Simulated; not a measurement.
# Bands of MoS₂ along high-symmetry lines

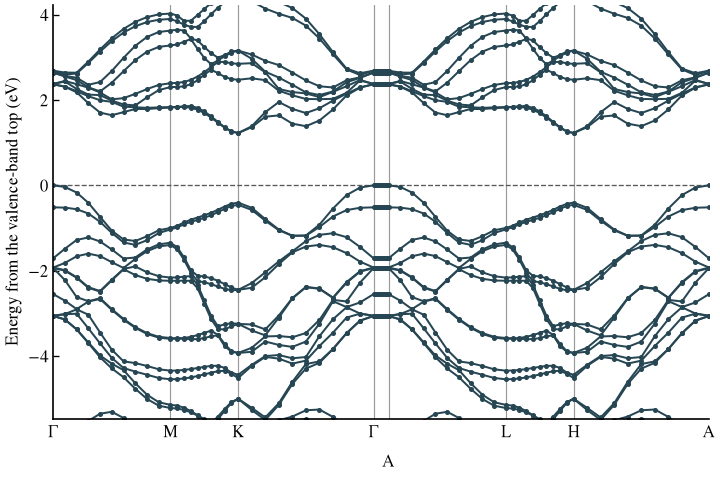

MoS₂, trigonal, space group P3̄m1 (No. 164), a = 3.185 Å and c = 21.671 Å. These bands were taken from an LDA calculation by the program (a plane-wave cutoff of 420 eV and 12 × 12 × 2 k-points). Dots are the computed points. Zero is the top of the valence band.

On the lines shown, the highest filled state is at Γ and A, the lowest empty one at K and H. The gap between them is 1.23 eV and indirect; the smallest vertical gap is 1.63 eV, at K and H. LDA as a rule gives too small a gap, so the measured one is probably larger. The run leaves out spin–orbit coupling, which splits some of these bands by up to a few tenths of an eV.

The run (SCF and bands, LDA, MoS2, 6 atoms, k-mesh 12×12×2, cutoff 420 eV) took 13 s on 4 threads of Arm Neoverse V2, shared host.
